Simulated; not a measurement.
# SiNi2: what the fields show

Input file:

```
crystal:
  lattice:
    - [4.99, 0.0, 0.0]
    - [0.0, 3.72, 0.0]
    - [0.0, 0.0, 7.03]
  atoms:
    - { symbol: Si, position: [0.286, 0.75, 0.614] }
    - { symbol: Si, position: [0.714, 0.25, 0.386] }
    - { symbol: Si, position: [0.214, 0.25, 0.114] }
    - { symbol: Si, position: [0.786, 0.75, 0.886] }
    - { symbol: Ni, position: [0.958, 0.75, 0.203] }
    - { symbol: Ni, position: [0.042, 0.25, 0.797] }
    - { symbol: Ni, position: [0.542, 0.25, 0.703] }
    - { symbol: Ni, position: [0.458, 0.75, 0.297] }
    - { symbol: Ni, position: [0.825, 0.75, 0.563] }
    - { symbol: Ni, position: [0.175, 0.25, 0.437] }
    - { symbol: Ni, position: [0.675, 0.25, 0.063] }
    - { symbol: Ni, position: [0.325, 0.75, 0.937] }
scf:
  occupations: { method: gaussian, width: 0.05 }
output:
  forces: true
  stress: true
  eigenvalues: true
  write_density: true
  write_potential: true
  elf: true
  volumetric_format: npy
kpoints:
  mp_grid: { grid: [8, 10, 6] }
hamiltonian:
  xc: r2scan
relax:
  f_tol: 0.01
  adjacent_minimum: "off"
  cell: { stress_tol: 0.05 }
```

Run with:

```sh
dft run input.yaml --threads 4 --pin off --max-ram 12288MiB --backend cpu --events-out ev --progress --plain --runs-dir out
```

Below, planes, directions and counts refer to the conventional cell (a = 4.94 Å, b = 3.69 Å, c = 7.01 Å, α = 90.00°, β = 90.00°, γ = 90.00°).

The fields are those of the relaxed geometry.

Space group Pnma; computed without spin polarisation.

The calculation used an electronic-structure code, DFT r2SCAN, scalar-relativistic, plane waves, PAW.

In a PAW calculation such maps are meaningful between the atoms, not at the nuclei.

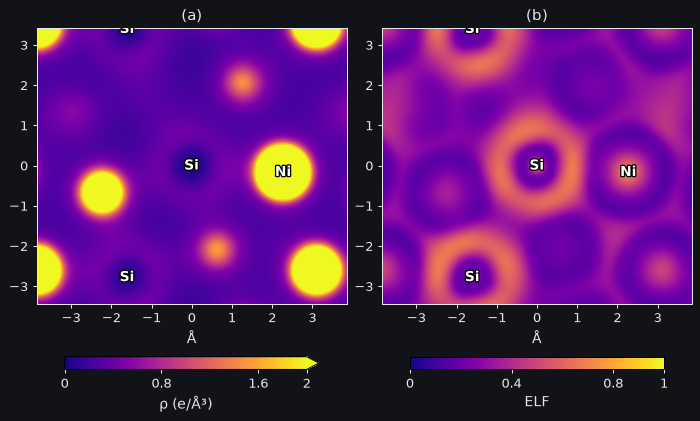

Figure 1. (a) valence charge density (pseudo); (b) electron localisation function on the (110) plane of the conventional cell.

Question: Describe what can be read from this map.

Answer:
- The plane passes through Si and Ni nuclei.
- Atoms just off the plane (Ni, 0.4 Å away) can leave unmarked features too.
- Si–Ni (2.29 Å): the density is about 0.48 e/Å³ at the midpoint; the ELF peaks at about 0.70 in the valence shell of Si, 0.9 Å from its nucleus, and is about 0.50 at the midpoint.
- Between the atoms the lowest density in this plane is 0.18 e/Å³.
- The features right at Ni lie inside the PAW spheres, where the map follows smoothed inner orbitals and isn't to be read closely.

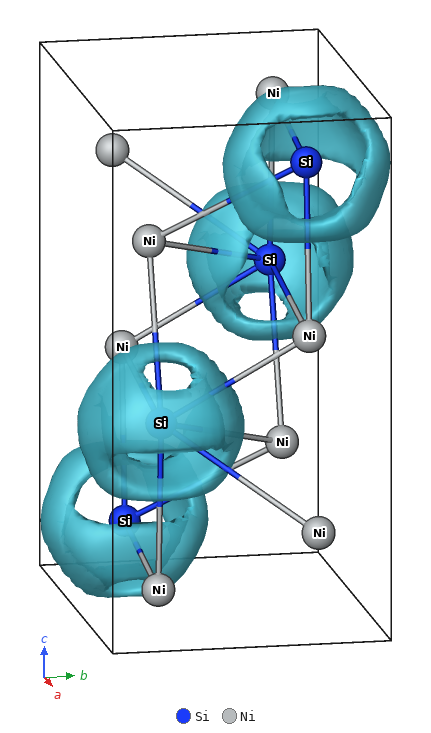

Figure 2. Isosurface of the electron localisation function at 0.6 (cyan), seen slightly off an axis. Core shells and regions of very low density are left out. Sticks mark near contacts.

Question: What do the ELF domains correspond to?

Answer: The ELF exceeds this value in four regions wrapped around Si (the valence shell of each), counted in one cell of 12 atoms. Regions shared between cells count once. Along the contacts the grid gives the following. Si–Ni (2.39 Å): the ELF peaks at about 0.65 in the valence shell of Si, 0.9 Å from its nucleus, and is about 0.45 at the midpoint.

Question: Does the calculation give a band gap?

Answer: It is metallic or semimetallic at this level of theory: no gap opens.

The r2SCAN cell relaxation behind this (12 atoms in its input) took 4.3 min on 4 threads of Intel Xeon Platinum 8259CL (Skylake/Cascade Lake), with a peak memory of 1.8 GiB. The host was shared with other jobs. The program was a development build.
